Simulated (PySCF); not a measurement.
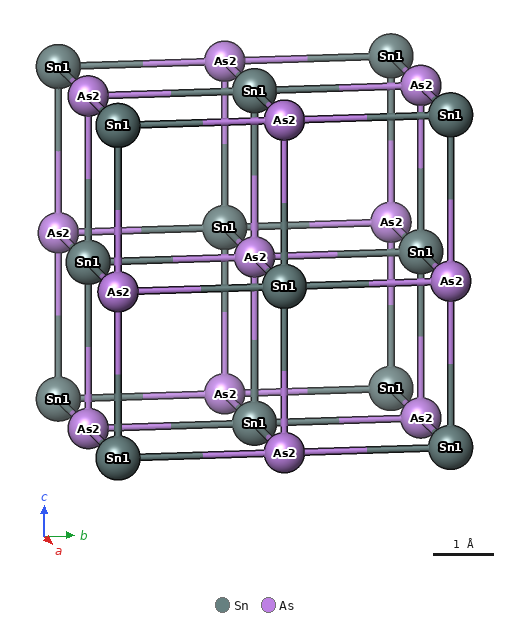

**Figure 1.** The input geometry (ball-and-stick view of the cell 4 times as large as that of the calculation, set on its symmetry axes, seen slightly off an axis; atoms are numbered from 1 in the order of the input). An atom can appear more than once, as a periodic image.

## Run report: SnAs, charges calculation

- system: SnAs (Fm-3m, 2 atoms in the cell)
- method: Kohn-Sham DFT of a periodic cell in Gaussian orbitals, r2SCANh, DZVP-MOLOPT-HYB/GTH-HYB (UZH), no spin polarisation (PySCF 2.14.0)

The structure derives from an entry of the Crystallography Open Database.

Input file
```python
import json
import numpy as np
from pyscf.pbc import gto, scf, dft, df
from pyscf.pbc.tools import pyscf_ase
from ase.spacegroup import crystal

atoms = crystal(['Sn', 'As'], [[0.0, 0.0, 0.0], [0.5, 0.0, 0.0]],
                spacegroup=225, setting=1, cellpar=[5.681, 5.681, 5.681, 90.0, 90.0, 90.0], primitive_cell=True)  # Fm-3m: Sn 4a, As 4b
cell = pyscf_ase.cell_from_ase(atoms)
cell.basis = {'As': 'DZVP-MOLOPT-HYB-GTH-q5', 'Sn': 'DZVP-MOLOPT-HYB-GTH-q4'}
cell.pseudo = {'As': 'GTH-HYB-q5', 'Sn': 'GTH-HYB-q4'}
cell.ke_cutoff = 50  # hartree
cell.exp_to_discard = 0.02
cell.precision = 1e-08
cell.max_memory = 5040  # MB
cell.verbose = 4
cell.build()

res = {}
kpts = cell.make_kpts([2, 2, 2])
mf = dft.KRKS(cell, kpts, xc='HYB_MGGA_XC_R2SCANH', exxdiv='ewald')
mf = mf.density_fit()
mf.with_df._cderi = 'cderi.h5'  # three-centre integrals saved by an earlier run on this cell, basis and mesh
mf.grids = dft.gen_grid.UniformGrids(cell)
mf = mf.smearing(sigma=0.00183747, method='fermi')  # hartree
mf.conv_tol = 1e-07
mf.max_cycle = 60

mf.kernel()
res.update(converged=bool(mf.converged), e_tot=mf.e_tot, nelec=cell.nelectron, nao=cell.nao, mesh=list(map(int, cell.mesh)), a=cell.lattice_vectors().tolist(), coords=cell.atom_coords().tolist(),
           mo_energy=[np.real(x).tolist() for x in mf.mo_energy], mo_occ=[np.real(x).tolist() for x in mf.mo_occ])
res.update(e_free=mf.e_free, e_zero=mf.e_zero)
res.update(kpts=cell.get_scaled_kpts(kpts).tolist())
res['parts'] = {k: float(np.real(v)) for k, v in mf.scf_summary.items() if np.isscalar(v)}
json.dump(res, open('results.json', 'w'))
if not mf.converged:
    raise SystemExit('SCF not converged')

print('levels (eV)')
for i, kp in enumerate(res['kpts'][:40]):
    print('k %7.4f %7.4f %7.4f  ' % tuple(kp), ' '.join('%.3f' % (x * 27.211386) for x in res['mo_energy'][i][:10]))

# Mulliken populations
dm, s = np.asarray(mf.make_rdm1()), np.asarray(mf.get_ovlp())
sites = cell.aoslice_by_atom()[:, 2:]
tot = np.einsum('kij,kji->i', dm, s).real / len(kpts)
res['mulliken'] = [cell.atom_charge(i) - tot[a0:a1].sum() for i, (a0, a1) in enumerate(sites)]
print('Mulliken charges', np.round(res['mulliken'], 5))
res['meta_lowdin'] = mf.mulliken_meta()[1].tolist()
res['done'] = True
json.dump(res, open('results.json', 'w'))
```

Machine: 4 threads of AMD EPYC (Zen 3), 16 GiB of memory available, shared host.

Run as:
```bash
OMP_NUM_THREADS=4 python -u run.py > log
```

Log
```
UserWarning: Electron number 9 and spin 0 are not consistent in cell

  warnings.warn('Electron number %d and spin %d are not consistent '
Discarded 0 diffused primitive functions, 0 contracted functions

PySCF version 2.14.0

[INPUT] verbose = 4
[INPUT] num. atoms = 2
[INPUT] num. electrons = 9
[INPUT] charge = 0
[INPUT] spin (= nelec alpha-beta = 2S) = 0
[INPUT] symmetry False subgroup None
[INPUT] Mole.unit = angstrom
[INPUT] Symbol           X                Y                Z      unit          X                Y                Z       unit  Magmom
[INPUT]  1 Sn     0.000000000000   0.000000000000   0.000000000000 AA    0.000000000000   0.000000000000   0.000000000000 Bohr   0.0
[INPUT]  2 As     2.840500000000   2.840500000000   2.840500000000 AA    5.367767056827   5.367767056827   5.367767056827 Bohr   0.0

nuclear repulsion = -10.7851485534399
number of shells = 6
number of NR pGTOs = 72
number of NR cGTOs = 26
basis = {'As': 'DZVP-MOLOPT-HYB-GTH-q5', 'Sn': 'DZVP-MOLOPT-HYB-GTH-q4'}
ecp = {}
lattice vectors  a1 [0.000000000, 5.367767057, 5.367767057]
                 a2 [5.367767057, 0.000000000, 5.367767057]
                 a3 [5.367767057, 5.367767057, 0.000000000]
dimension = 3
low_dim_ft_type = None
Cell volume = 309.322
exp_to_discard = 0.02
rcut = 31.876220693221004 (nimgs = [6 6 6])
precision = 1e-08
pseudo = {'As': 'GTH-HYB-q5', 'Sn': 'GTH-HYB-q4'}
ke_cutoff = 50
    = [27 27 27] mesh (19683 PWs)

******** <class 'pyscf.pbc.scf.smearing.SmearingKRKS'> ********
method = SmearingKRKS
initial guess = minao
damping factor = 0
level_shift factor = 0
DIIS = <class 'pyscf.scf.diis.CDIIS'>
diis_start_cycle = 1
diis_space = 8
diis_damp = 0
SCF conv_tol = 1e-07
SCF conv_tol_grad = None
SCF max_cycles = 60
direct_scf = True
direct_scf_tol = 1e-13

******** PBC SCF flags ********
N kpts = 8
Exchange divergence treatment (exxdiv) = ewald
    madelung (= occupied orbital energy shift) = 0.21353674747689166
    Total energy shift due to Ewald probe charge = -1/2 * Nelec*madelung = -0.960915363646
Smearing method = fermi
DF object = <pyscf.pbc.df.df.GDF object>
XC functionals = HYB_MGGA_XC_R2SCANH
small_rho_cutoff = 0
Uniform grid, mesh = [27 27 27]
Set gradient conv threshold to 0.000316228

******** <class 'pyscf.pbc.df.rsdf_builder._RSNucBuilder'> ********
mesh = [13 13 13] (2197 PWs)
ke_cutoff = 12.33147210591807
omega = 0.4438819320125166
exclude_d_aux = False
exclude_dd_block = True
j2c_eig_always = False
has_long_range = True
nelec by numeric integration = 8.999999999999993
init E= -9.98314091094236
    sigma = 0.00183747  Optimized mu = 0.273888718642  entropy = 1.57211966692e-08
nelec by numeric integration = 9.0
    Total E(T) = -9.74411512479181  Free energy = -9.74411512482069  E0 = -9.74411512480625
cycle= 1 E= -9.74411512479181  delta_E= 0.239  |g|= 0.41  |ddm|= 8.56
    sigma = 0.00183747  Optimized mu = 0.296946062701  entropy = 1.47407157894e-05
nelec by numeric integration = 9.000000000000023
    Total E(T) = -9.752116894849  Free energy = -9.75211692193463  E0 = -9.75211690839182
cycle= 2 E= -9.752116894849  delta_E= -0.008  |g|= 0.311  |ddm|= 2.63
    sigma = 0.00183747  Optimized mu = 0.289644188343  entropy = 1.34691968958e-08
nelec by numeric integration = 9.00000000000002
    Total E(T) = -9.75993481763819  Free energy = -9.75993481766294  E0 = -9.75993481765057
cycle= 3 E= -9.75993481763819  delta_E= -0.00782  |g|= 0.00524  |ddm|= 1.07
    sigma = 0.00183747  Optimized mu = 0.28965950384  entropy = 1.48518767665e-08
nelec by numeric integration = 9.00000000000002
    Total E(T) = -9.759936902714  Free energy = -9.75993690274129  E0 = -9.75993690272765
cycle= 4 E= -9.759936902714  delta_E= -2.09e-06  |g|= 7.36e-05  |ddm|= 0.0187
    sigma = 0.00183747  Optimized mu = 0.28967042024  entropy = 1.4842156778e-08
nelec by numeric integration = 9.000000000000018
    Total E(T) = -9.75993690321993  Free energy = -9.7599369032472  E0 = -9.75993690323357
cycle= 5 E= -9.75993690321993  delta_E= -5.06e-10  |g|= 3.43e-05  |ddm|= 0.000631
    sigma = 0.00183747  Optimized mu = 0.28967056567  entropy = 1.48455179751e-08
nelec by numeric integration = 9.00000000000002
    Total E(T) = -9.75993690328588  Free energy = -9.75993690331316  E0 = -9.75993690329952
Extra cycle  E= -9.75993690328588  delta_E= -6.6e-11  |g|= 2.48e-05  |ddm|= 0.000254
converged SCF energy = -9.75993690328588
levels (eV)
k  0.0000  0.0000  0.0000   -6.947 4.922 6.229 6.229 6.229 13.852 13.852 13.852 14.701 14.701
k -0.0000 -0.0000  0.5000   -4.350 -2.220 6.754 6.754 9.012 9.012 9.181 10.646 20.079 22.273
k  0.0000  0.5000 -0.0000   -4.350 -2.220 6.754 6.754 9.012 9.012 9.181 10.646 20.079 22.273
k  0.0000  0.5000  0.5000   -3.840 0.893 1.155 3.681 3.681 11.217 16.435 16.435 18.494 20.104
k  0.5000  0.0000  0.0000   -4.350 -2.220 6.754 6.754 9.012 9.012 9.181 10.646 20.079 22.273
k  0.5000  0.0000  0.5000   -3.840 0.893 1.155 3.681 3.681 11.217 16.435 16.435 18.494 20.104
k  0.5000  0.5000  0.0000   -3.840 0.893 1.155 3.681 3.681 11.217 16.435 16.435 18.494 20.104
k  0.5000  0.5000  0.5000   -4.350 -2.220 6.754 6.754 9.012 9.012 9.181 10.646 20.079 22.273
Mulliken charges [ 0.85562 -0.85562]
 ** Mulliken pop on meta-lowdin orthogonal AOs **
 ** Mulliken pop  **
pop of  0 Sn 5s           1.90293
pop of  0 Sn 6s           0.00747
pop of  0 Sn 5px          0.38665
pop of  0 Sn 5py          0.38665
pop of  0 Sn 5pz          0.33194
pop of  0 Sn 6px          0.26148
pop of  0 Sn 6py          0.26148
pop of  0 Sn 6pz          0.17015
pop of  0 Sn 5dxy         0.05058
pop of  0 Sn 5dyz         0.02163
pop of  0 Sn 5dz^2        0.07288
pop of  0 Sn 5dxz         0.03317
pop of  0 Sn 5dx2-y2      0.02163
pop of  1 As 4s           1.46381
pop of  1 As 5s           0.01017
pop of  1 As 4px          1.32022
pop of  1 As 4py          1.01521
pop of  1 As 4pz          1.01521
pop of  1 As 5px          0.03142
pop of  1 As 5py          0.11562
pop of  1 As 5pz          0.11562
pop of  1 As 4dxy         0.00004
pop of  1 As 4dyz         0.00199
pop of  1 As 4dz^2        0.00004
pop of  1 As 4dxz         0.00199
pop of  1 As 4dx2-y2      0.00004
 ** Mulliken atomic charges  **
charge of    0Sn =      0.09135
charge of    1As =     -0.09135
```

Key numbers

```csv
quantity,value
outcome,converged
space group (tolerance 0.01 Å),Fm-3m (225)
electrons treated,9
free energy,−265.5814 eV
total energy,−265.5814 eV
Fermi energy,7.882 eV
gap on the k-point mesh,none (metallic)
wall time,14 s (CPU time 51 s)
peak memory,0.41 GiB
```

Points of doubt noted for this run: coarse mesh. The k-point mesh is coarse for a cell of this size, so the results may not be converged.
